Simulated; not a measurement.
## NaP (P2_12_12_1): V_P (site 1), q = 0

Wanted: the geometry of V_P (site 1) at charge 0 in NaP (P2_12_12_1), and the states that it brings. We take a cell of 64 host atoms with 1 P taken out.

Program: an electronic-structure code. Level of theory: plane-wave PAW DFT, PBEsol; relaxation and single points of a defect supercell. Results are calculated unless marked as measured.

### Step 1. Set-up

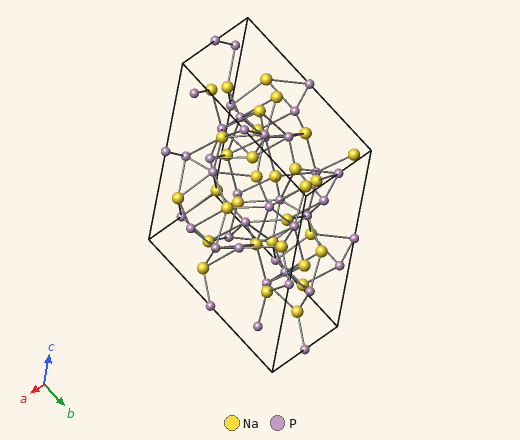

The starting structure, seen slightly off an axis (sodium yellow, phosphorus pink). Some periodic images of atoms are drawn too.

The cell holds 63 atoms: 32 Na and 31 P. Its edges and angles: a = 12.979 Å, b = 12.979 Å, c = 12.979 Å, α = 128.8°, β = 125.0°, γ = 78.4°. It derives from NaP (space group P2_12_12_1). Nearest the centre at fractional (0.455, 0.539, 0.528): P53 at 2.22 Å, P48 at 2.25 Å, Na13 at 2.85 Å, Na24 at 2.89 Å, Na5 at 2.89 Å, Na4 at 2.92 Å, Na19 at 3.01 Å, Na20 at 3.03 Å.

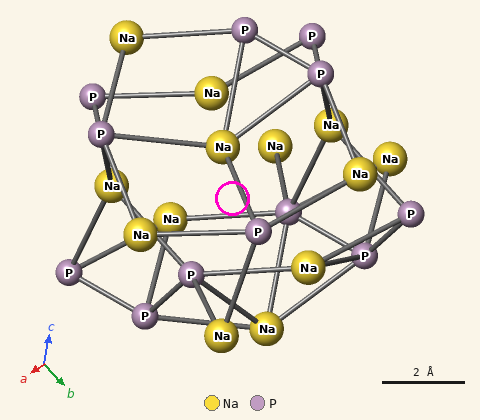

The atoms within 5 Å of the centre. A ring marks the centre wherever it is empty.

The host's dielectric constants go in as inputs: (10.88, 7.25, 7.20) for the electrons alone, (16.23, 16.62, 12.17) with the ions, computed on the host (DFPT, PBEsol).

The cell's shortest repeat is 11.2 Å.

The run is spin-polarised, with the moment locked to 1 μB.

### Step 2. Relaxation, PBEsol

Each atom starts 0.08 Å or so off its site in a random direction. Forces are taken at the zone centre alone. The electron count is odd, so at least one spin is unpaired; this run locks the moment at 1 μB.

The input, q0_M1.relax/input.yaml:

```yaml
crystal:
  lattice:
    - [-5.604331, 5.98992854, 10.05757802]
    - [5.604331, -5.98992854, 10.05757802]
    - [5.604331, 5.98992854, -10.05757802]
  atoms:
    - { symbol: Na, position: [0.02462326, 0.2807292, 0.58828732] }
    - { symbol: Na, position: [0.02462326, 0.7807292, 0.08828732] }
    - { symbol: Na, position: [0.52462326, 0.2807292, 0.08828732] }
    - { symbol: Na, position: [0.52462326, 0.7807292, 0.58828732] }
    - { symbol: Na, position: [0.22537674, 0.31366406, 0.25610594] }
    - { symbol: Na, position: [0.22537674, 0.81366406, 0.75610594] }
    - { symbol: Na, position: [0.72537674, 0.31366406, 0.75610594] }
    - { symbol: Na, position: [0.72537674, 0.81366406, 0.25610594] }
    - { symbol: Na, position: [0.30755812, 0.4692708, 0.99389406] }
    - { symbol: Na, position: [0.30755812, 0.9692708, 0.49389406] }
    - { symbol: Na, position: [0.80755812, 0.4692708, 0.49389406] }
    - { symbol: Na, position: [0.80755812, 0.9692708, 0.99389406] }
    - { symbol: Na, position: [0.44244188, 0.43633594, 0.66171268] }
    - { symbol: Na, position: [0.44244188, 0.93633594, 0.16171268] }
    - { symbol: Na, position: [0.94244188, 0.43633594, 0.16171268] }
    - { symbol: Na, position: [0.94244188, 0.93633594, 0.66171268] }
    - { symbol: Na, position: [0.01642981, 0.26673614, 0.864826] }
    - { symbol: Na, position: [0.01642981, 0.76673614, 0.364826] }
    - { symbol: Na, position: [0.51642981, 0.26673614, 0.364826] }
    - { symbol: Na, position: [0.51642981, 0.76673614, 0.864826] }
    - { symbol: Na, position: [0.23357019, 0.0983962, 0.75030633] }
    - { symbol: Na, position: [0.23357019, 0.5983962, 0.25030633] }
    - { symbol: Na, position: [0.73357019, 0.0983962, 0.25030633] }
    - { symbol: Na, position: [0.73357019, 0.5983962, 0.75030633] }
    - { symbol: Na, position: [0.09808986, 0.48326386, 0.49969367] }
    - { symbol: Na, position: [0.09808986, 0.98326386, 0.99969367] }
    - { symbol: Na, position: [0.59808986, 0.48326386, 0.99969367] }
    - { symbol: Na, position: [0.59808986, 0.98326386, 0.49969367] }
    - { symbol: Na, position: [0.15191014, 0.1516038, 0.385174] }
    - { symbol: Na, position: [0.15191014, 0.6516038, 0.885174] }
    - { symbol: Na, position: [0.65191014, 0.1516038, 0.885174] }
    - { symbol: Na, position: [0.65191014, 0.6516038, 0.385174] }
    - { symbol: P, position: [0.45460435, 0.03949736, 0.02817714] }
    - { symbol: P, position: [0.45460435, 0.53949736, 0.52817714] }
    - { symbol: P, position: [0.95460435, 0.03949736, 0.52817714] }
    - { symbol: P, position: [0.95460435, 0.53949736, 0.02817714] }
    - { symbol: P, position: [0.29539565, 0.32357279, 0.08489301] }
    - { symbol: P, position: [0.29539565, 0.82357279, 0.58489301] }
    - { symbol: P, position: [0.79539565, 0.32357279, 0.58489301] }
    - { symbol: P, position: [0.79539565, 0.82357279, 0.08489301] }
    - { symbol: P, position: [0.48867978, 0.21050264, 0.66510699] }
    - { symbol: P, position: [0.48867978, 0.71050264, 0.16510699] }
    - { symbol: P, position: [0.98867978, 0.21050264, 0.16510699] }
    - { symbol: P, position: [0.98867978, 0.71050264, 0.66510699] }
    - { symbol: P, position: [0.26132022, 0.42642721, 0.72182286] }
    - { symbol: P, position: [0.26132022, 0.92642721, 0.22182286] }
    - { symbol: P, position: [0.76132022, 0.42642721, 0.22182286] }
    - { symbol: P, position: [0.76132022, 0.92642721, 0.72182286] }
    - { symbol: P, position: [0.46935473, 0.48192612, 0.33431897] }
    - { symbol: P, position: [0.46935473, 0.98192612, 0.83431897] }
    - { symbol: P, position: [0.96935473, 0.48192612, 0.83431897] }
    - { symbol: P, position: [0.96935473, 0.98192612, 0.33431897] }
    - { symbol: P, position: [0.28064527, 0.11496424, 0.01257139] }
    - { symbol: P, position: [0.28064527, 0.61496424, 0.51257139] }
    - { symbol: P, position: [0.78064527, 0.11496424, 0.51257139] }
    - { symbol: P, position: [0.78064527, 0.61496424, 0.01257139] }
    - { symbol: P, position: [0.35239285, 0.26807388, 0.73742861] }
    - { symbol: P, position: [0.35239285, 0.76807388, 0.23742861] }
    - { symbol: P, position: [0.85239285, 0.26807388, 0.23742861] }
    - { symbol: P, position: [0.85239285, 0.76807388, 0.73742861] }
    - { symbol: P, position: [0.39760715, 0.13503576, 0.41568103] }
    - { symbol: P, position: [0.39760715, 0.63503576, 0.91568103] }
    - { symbol: P, position: [0.89760715, 0.13503576, 0.91568103] }
    - { symbol: P, position: [0.89760715, 0.63503576, 0.41568103] }
  supercell: [1, 1, 1]
  defects: [{ vacancy: 33 }]
basis:
  ecutwfc: 420
  xc_grid: 2
hamiltonian:
  xc: pbesol
kpoints:
  mp_grid: { grid: [1, 1, 1] }
magnetization:
  spin_polarized: true
  initial_magnetization: 1
  spin_locking: { lock_magnetization: hard }
scf:
  occupations: { method: fixed }
  max_iter: 80
output:
  forces: true
  charged_corrections:
    epsilon: [10.88, 7.25, 7.2]
    static_epsilon: [16.23, 16.62, 12.17]
relax:
  f_tol: 0.03
  max_steps: 80
  random_displacement: { amplitude: 0.08, seed: 9641 }
checkpoint:
  write: "../q0_M1.relax.run"
  compress: false
  write_wavefunctions: true
  write_every: 100000
```

The run is started by

```sh
$ dft run input.yaml --threads 4 --pin off --max-ram 6594MiB --backend cpu --events-out ev --progress --plain --runs-dir out
```

Numbers of over 12 decimals in the logs are rounded to 6 here.

The log of the run:

```text
[... repeated set-up lines and file paths are left out, and long positions are rounded to six places ...]
Engine: dft, aarch64-unknown-linux-gnu
Pseudopotentials: kind: paw
Pseudopotential: Na, paw, valence charge 9, recommended cutoff 420 eV (normal), Na.paw
Pseudopotential: P, paw, valence charge 5, recommended cutoff 420 eV (normal), P.paw
Functional definition: PBEsol
  exchange = pbesol_x
  correlation = pbesol_c
Crystal: 63 atoms, lattice volume = 1350.513 Å³
Basis set: ecut = 420 eV, 26439 PW (Γ), exchange–correlation on 180×180×180 points (8 copies of the dense FFT grid, shifted against one another)
Bands: 285, of which v1, the nominal top of the filled ones, is band 222 counted from 1 (221 counted from 0)
Symmetry: 1 space group operations
k-points: 1
Non-local potential: Na, projectors of the file, l = 0: 3, l = 1: 2, l = 2: 1
Non-local potential: P, projectors of the file, l = 0: 2, l = 1: 2, l = 2: 2
PAW form: soft (Blöchl's): semilocal exchange-correlation on the pseudo side does not see the compensation charge
PAW frozen core: Na, regenerated for the run's functional, and the local potential with it (the file was generated under x = pbe(κ = 0.804, μ = 0.219515), c = pbe(β = 0.066725))
PAW frozen core: P, regenerated for the run's functional, and the local potential with it (the file was generated under x = pbe(κ = 0.804, μ = 0.219515), c = pbe(β = 0.066725))
PAW one-centre angular grid: Na, 110 points (default); XC on 64 Gauss nodes
PAW one-centre angular grid: P, 110 points (default); XC on 64 Gauss nodes
Initial density: superposition of atomic densities (chi_scale 0.1, normalization cell, long waves kept (reshape's long-wave potential 0.14 eV rms))
Starting moments: Σ|m| = 1 μB on 63 of 63 sites
Initial wavefunctions: pseudopotential atomic-orbital guess
Functional: x = pbesol(κ = 0.804, μ = 0.123457), c = pbesol(β = 0.046)
SCF iter   1: F=—  HF=-70196.074647 eV  |F-HF|=—  |Δ(HF+E_count)|=         —  Δρ=1.85e-2 (↑1.71e-2 ↓1.85e-2)  dr2=1.69e1  dr2_m=2.57e-2  M=1.000 μB ∫|m|=1.016 μB  β_m=0.30  ethr=3.10e-3  ⟨swp⟩=6.0  Hψ=1684  notcnv=0  defer=120
preconditioner: auto → Resta (q_TF=auto, 2.266 Å⁻¹)  ε∞=3.7  [insulator: Δε(μ)=0.200 eV  Ē_g=8.349 eV  n_scr=270 (ndim 8)  ℏωp=13.8 eV  f_vac=0.000  ε∞_Penn≈3.7]
spin=Collinear: Resta preconditioning applied to the charge; magnetization (m = ρ↑ − ρ↓) channel mixes plain (no charge-response kernel on spin).
SCF iter   2: F=—  HF=-70192.729650 eV  |F-HF|=—  |Δ(HF+E_count)|=    3.34e0  Δρ=1.22e-2 (↑1.12e-2 ↓1.22e-2)  dr2=6.53e0  dr2_m=2.76e-2  M=1.000 μB ∫|m|=1.032 μB  β_m=0.54  ethr=3.10e-3  ⟨swp⟩=2.0  Hψ=599  notcnv=0  defer=120
SCF iter   3: F=—  HF=-70191.026505 eV  |F-HF|=—  |Δ(HF+E_count)|=    1.70e0  Δρ=3.03e-3 (↑3.03e-3 ↓2.99e-3)  dr2=6.94e-1  dr2_m=2.36e-3  M=1.000 μB ∫|m|=1.116 μB  β_m=0.61  ethr=1.48e-3  ⟨swp⟩=3.0  Hψ=841  notcnv=0  defer=123
SCF iter   4: F=—  HF=-70190.952699 eV  |F-HF|=—  |Δ(HF+E_count)|=   7.38e-2  Δρ=1.28e-3 (↑1.13e-3 ↓1.28e-3)  dr2=1.36e-1  dr2_m=7.47e-4  M=1.000 μB ∫|m|=1.145 μB  β_m=0.66  ethr=1.57e-4  ⟨swp⟩=3.5  Hψ=629  notcnv=0  defer=123
SCF iter   5: F=—  HF=-70190.960025 eV  |F-HF|=—  |Δ(HF+E_count)|=   7.33e-3  Δρ=4.97e-4 (↑3.80e-4 ↓4.97e-4)  dr2=3.24e-2  dr2_m=1.79e-4  M=1.000 μB ∫|m|=1.159 μB  β_m=0.62  ethr=3.07e-5  ⟨swp⟩=3.0  Hψ=751  notcnv=0  defer=123
SCF iter   6: F=—  HF=-70190.959916 eV  |F-HF|=—  |Δ(HF+E_count)|=   1.10e-4  Δρ=2.15e-4 (↑2.04e-4 ↓2.15e-4)  dr2=3.40e-3  dr2_m=1.06e-5  M=1.000 μB ∫|m|=1.162 μB  β_m=0.79  ethr=7.32e-6  ⟨swp⟩=3.0  Hψ=618  notcnv=0  defer=123
SCF iter   7: F=—  HF=-70190.962440 eV  |F-HF|=—  |Δ(HF+E_count)|=   2.52e-3  Δρ=7.55e-5 (↑6.91e-5 ↓7.55e-5)  dr2=8.57e-4  dr2_m=1.56e-6  M=1.000 μB ∫|m|=1.163 μB  β_m=0.75  ethr=7.67e-7  ⟨swp⟩=3.0  Hψ=703  notcnv=0  defer=123
SCF iter   8: F=—  HF=-70190.962419 eV  |F-HF|=—  |Δ(HF+E_count)|=   2.06e-5  Δρ=2.17e-5 (↑2.08e-5 ↓2.17e-5)  dr2=4.10e-5  dr2_m=3.60e-7  M=1.000 μB ∫|m|=1.163 μB  β_m=0.80  ethr=1.93e-7  ⟨swp⟩=2.5  Hψ=661  notcnv=0  defer=123
SCF iter   9: F=-70190.962426 eV  HF=-70190.962428 eV  |F-HF|=2.72e-6  |Δ(HF+E_count)|=   9.32e-6  Δρ=9.86e-6 (↑8.95e-6 ↓9.86e-6)  dr2=9.80e-6  dr2_m=6.96e-8  M=1.000 μB ∫|m|=1.163 μB  ethr=5.08e-9  ⟨swp⟩=5.0  Hψ=1555  notcnv=0
SCF 1 converged in 9 iterations: F = -70190.962426 eV  dr2 = 9.80e-6
  greatest PAW one-centre occupation: 0.999 electrons in one spin orbital (limit 2), on the Na atom at site 2 (counted from 0), in its partial waves of l = 0
relax step   1: F+E_penalty+E_count = -70190.96242558 eV  Δ(F+E_penalty+E_count) = +0.000e0 eV  max|allowed force component| = 1.436e0 eV/Å  Δτ_max = 0.0000 Å  (9 SCF iters, dr2 threshold 2.25e-5 eV, accepted)
[... the SCF cycles and remarks between the steps are left out from here to the last step ...]
relax step   2: F+E_penalty+E_count = -70191.96608930 eV  Δ(F+E_penalty+E_count) = -1.004e0 eV  max|allowed force component| = 4.894e-1 eV/Å  Δτ_max = 0.1374 Å  (6 SCF iters, dr2 threshold 1.00e-4 eV, accepted)
relax step   3: F+E_penalty+E_count = -70192.22770863 eV  Δ(F+E_penalty+E_count) = -2.616e-1 eV  max|allowed force component| = 8.852e-2 eV/Å  Δτ_max = 0.2000 Å  (7 SCF iters, dr2 threshold 1.50e-5 eV, accepted)
relax step   4: F+E_penalty+E_count = -70192.23468387 eV  Δ(F+E_penalty+E_count) = -6.975e-3 eV  max|allowed force component| = 1.241e-1 eV/Å  Δτ_max = 0.2000 Å  (9 SCF iters, accepted)
relax step   5: F+E_penalty+E_count = -70192.25983039 eV  Δ(F+E_penalty+E_count) = -2.515e-2 eV  max|allowed force component| = 3.489e-2 eV/Å  Δτ_max = 0.0900 Å  (7 SCF iters, dr2 threshold 9.62e-7 eV, accepted)
relax step   6: F+E_penalty+E_count = -70192.24563083 eV  Δ(F+E_penalty+E_count) = +1.420e-2 eV  max|allowed force component| = 6.355e-2 eV/Å  Δτ_max = 0.2000 Å  (9 SCF iters, rejected (line search))
relax step   7: F+E_penalty+E_count = -70192.26025225 eV  Δ(F+E_penalty+E_count) = -4.219e-4 eV  max|allowed force component| = 6.340e-2 eV/Å  Δτ_max = 0.0632 Å  (9 SCF iters, accepted)
SCF iter   1: F=—  HF=-70192.264138 eV  |F-HF|=—  |Δ(HF+E_count)|=         —  Δρ=3.32e-4 (↑3.17e-4 ↓3.32e-4)  dr2=4.33e-3  dr2_m=1.44e-5  M=1.000 μB ∫|m|=1.147 μB  β_m=0.30  ethr=1.04e-5  ⟨swp⟩=6.0  Hψ=964  notcnv=0  defer=123
SCF iter   2: F=—  HF=-70192.263604 eV  |F-HF|=—  |Δ(HF+E_count)|=   5.34e-4  Δρ=2.41e-4 (↑2.31e-4 ↓2.41e-4)  dr2=2.18e-3  dr2_m=8.02e-6  M=1.000 μB ∫|m|=1.147 μB  β_m=0.65  ethr=9.77e-7  ⟨swp⟩=2.0  Hψ=678  notcnv=0  defer=123
SCF iter   3: F=—  HF=-70192.263068 eV  |F-HF|=—  |Δ(HF+E_count)|=   5.36e-4  Δρ=2.90e-5 (↑2.52e-5 ↓2.90e-5)  dr2=9.00e-5  dr2_m=5.29e-7  M=1.000 μB ∫|m|=1.147 μB  β_m=0.64  ethr=4.92e-7  ⟨swp⟩=2.0  Hψ=693  notcnv=0  defer=123
SCF iter   4: F=—  HF=-70192.263970 eV  |F-HF|=—  |Δ(HF+E_count)|=   9.02e-4  Δρ=1.34e-5 (↑1.19e-5 ↓1.34e-5)  dr2=1.64e-5  dr2_m=7.32e-8  M=1.000 μB ∫|m|=1.147 μB  β_m=0.70  ethr=2.03e-8  ⟨swp⟩=3.0  Hψ=666  notcnv=0  defer=123
SCF iter   5: F=—  HF=-70192.263970 eV  |F-HF|=—  |Δ(HF+E_count)|=   2.13e-7  Δρ=5.74e-6 (↑5.17e-6 ↓5.74e-6)  dr2=3.16e-6  dr2_m=1.20e-8  M=1.000 μB ∫|m|=1.147 μB  β_m=0.79  ethr=3.70e-9  ⟨swp⟩=3.0  Hψ=671  notcnv=0  defer=123
SCF iter   6: F=—  HF=-70192.263971 eV  |F-HF|=—  |Δ(HF+E_count)|=   2.20e-7  Δρ=1.67e-6 (↑1.65e-6 ↓1.67e-6)  dr2=3.84e-7  dr2_m=3.70e-10  M=1.000 μB ∫|m|=1.147 μB  β_m=0.77  ethr=7.13e-10  ⟨swp⟩=2.5  Hψ=589  notcnv=0  defer=123
SCF iter   7: F=-70192.263971 eV  HF=-70192.263971 eV  |F-HF|=1.32e-8  |Δ(HF+E_count)|=   9.63e-9  Δρ=5.86e-7 (↑5.46e-7 ↓5.86e-7)  dr2=3.63e-8  dr2_m=8.83e-11  M=1.000 μB ∫|m|=1.147 μB  ethr=2.26e-11  ⟨swp⟩=5.0  Hψ=1584  notcnv=0
SCF 8 converged in 7 iterations: F = -70192.263971 eV  dr2 = 3.63e-8
relax step   8: F+E_penalty+E_count = -70192.26397069 eV  Δ(F+E_penalty+E_count) = -3.718e-3 eV  max|allowed force component| = 8.975e-3 eV/Å  Δτ_max = 0.0192 Å  (7 SCF iters, accepted)
NSCF: frozen V_eff on 1 k-points
the band table was solved once a step of the walk had ended and its energy, with any forces and stress, was formed, with the checks that follow a solve (2558 applications of the Hamiltonian). They found nothing against the state; [...]
SCF converged after 7 iterations
Stability checked in part: among states of this total moment the steps that led to this state did not find it unstable. No probe was made; neither looks for a lower state of another moment (fixed_total_moment; see scf.lower_state_search)
Magnetization: 1.0000 μB (222.0000 up, 221.0000 down)
Absolute magnetization: 1.1495 μB (∫|ρ↑−ρ↓|, with the PAW one-centre terms)
Spin contamination: 0.0039 ħ² per cell (⟨S²⟩ above its minimum at these occupations)
Per-site moments (μB) at R_I (Å): [(0.000217339, 1.179327), (0.000177848, 1.193692), (0.00491523, 1.160548), [... 60 left out ...]
Free energy (F): -70192.263971 eV
Harris-Foulkes:  -70192.263971 eV  (|F-HF|=1.32e-8)
Internal energy: -70192.263971 eV  (E = F + TS)
E sigma→0 (E₀):  -70192.263971 eV
Fermi energy:    4.974372 (↑ 4.974372, ↓ 4.644676) eV
--- Per-component energies (eV) ---
  E_band       = -6710.901545
  E_kinetic    = 6050.686327
  E_local      = -44662.570511  (includes V_loc(G=0)·N_el)
  E_nonlocal   = 4764.650787
  E_hartree    = 16047.666691
  E_xc         = -3125.775890
  E_vxc        = -3478.421203  (∫ρ·V_xc dr)
  E_paw        = -25285.703673  (= ΣΔE_a)
  E_vpaw       = -1480.581774  (= ΣTr[D̂ρ^β])
  E_aug_tail   = -0.000751  (compensation charges beyond the density's cutoff)
  E_ewald      = -23984.396128
  E_core_change = 3.179179  (= ΣΔE_core)
  E_smearing   = -0.000000  (= −TS)
  E_closure    = 0.000000  (closes the sum)
  Σ components = -70192.263971   (vs F -70192.263971, Δ=0.00e0)
--- Forces (eV/Å), atoms counted from 1 ---
  atom   1  Na    -0.00070094     0.00193254     0.00371127
  atom   2  Na    -0.00239875     0.00169115     0.00117890
  [... 1 atom left out ...]
  atom   4  Na    -0.00156280     0.00047050    -0.00242390
  atom   5  Na     0.00263407    -0.00126896    -0.00219289
  [... 7 atoms left out ...]
  atom  13  Na     0.00093610     0.00172996    -0.00246376
  [... 5 atoms left out ...]
  atom  19  Na    -0.00459846     0.00307897    -0.00133007
  atom  20  Na     0.00227996     0.00340192    -0.00045190
  [... 1 atom left out ...]
  atom  22  Na     0.00046016     0.00078070    -0.00186634
  [... 1 atom left out ...]
  atom  24  Na     0.00039752     0.00132880     0.00217608
  [... 12 atoms left out ...]
  atom  37  P     -0.00215111    -0.00540619     0.00165684
  [... 10 atoms left out ...]
  atom  48  P      0.00204188     0.00112950    -0.00097973
  [... 4 atoms left out ...]
  atom  53  P     -0.00441654    -0.00275141     0.00051690
  [... 10 atoms left out ...]
  max |Σ_I F_I| component: 3.51e-5 eV/Å
--- Band table (eV) ---
  k-point 0 ↑: bands = ["-47.3420", "-47.3411", "-47.1249", "-47.1136", [... 277 left out ...] "9.9252", "9.9396", "10.0319", "10.0688"]
  k-point 0 ↓: bands = ["-47.3423", "-47.3412", "-47.1237", "-47.1135", [... 277 left out ...] "9.9410", "9.9550", "10.0430", "10.0810"]
--- Relaxed structure (8 steps of the walk, 7 accepted, 0 SCFs on fresh bases) ---
  F+E_penalty+E_count = -70192.26397069 eV   max|allowed force component| = 8.975e-3 eV/Å
  atoms:
    - { symbol: Na, position: [0.032063, 0.276862, 0.588122] }
    - { symbol: Na, position: [0.040358, 0.778427, 0.101766] }
    [... 1 atom left out ...]
    - { symbol: Na, position: [0.527112, 0.755553, 0.600592] }
    - { symbol: Na, position: [0.240908, 0.336876, 0.279294] }
    [... 7 atoms left out ...]
    - { symbol: Na, position: [0.446642, 0.456866, 0.675027] }
    [... 5 atoms left out ...]
    - { symbol: Na, position: [0.526448, 0.269094, 0.362013] }
    - { symbol: Na, position: [0.517471, 0.781829, 0.886143] }
    [... 1 atom left out ...]
    - { symbol: Na, position: [0.241646, 0.596743, 0.267129] }
    [... 1 atom left out ...]
    - { symbol: Na, position: [0.745721, 0.592328, 0.748896] }
    [... 12 atoms left out ...]
    - { symbol: P, position: [0.297248, 0.815592, 0.588554] }
    [... 10 atoms left out ...]
    - { symbol: P, position: [0.474685, 0.473581, 0.325630] }
    [... 4 atoms left out ...]
    - { symbol: P, position: [0.303326, 0.622779, 0.548018] }
    [... 10 atoms left out ...]
```

Wall time 1.8 min (4 threads of Arm Neoverse V2, shared host); peak memory 2.5 GiB.

(Continued in part 2 of 2.)

[Logs are printed without paths, hosts, clocks, repeated set-up lines and the standing remarks that a program may print on its own settings, such as how far it seeks lower states.]

[Hosts, paths, dates, database ids (printed as entryN), source tags and the programs' standing remarks are cut or masked in the printed files.]

[A defect's name tells the site on which it was built; relaxed atoms can leave that site.]

[For some hosts the program warned that the k-mesh of the response run may be too coarse for force constants and the static dielectric constant; such warnings are not shown here.]
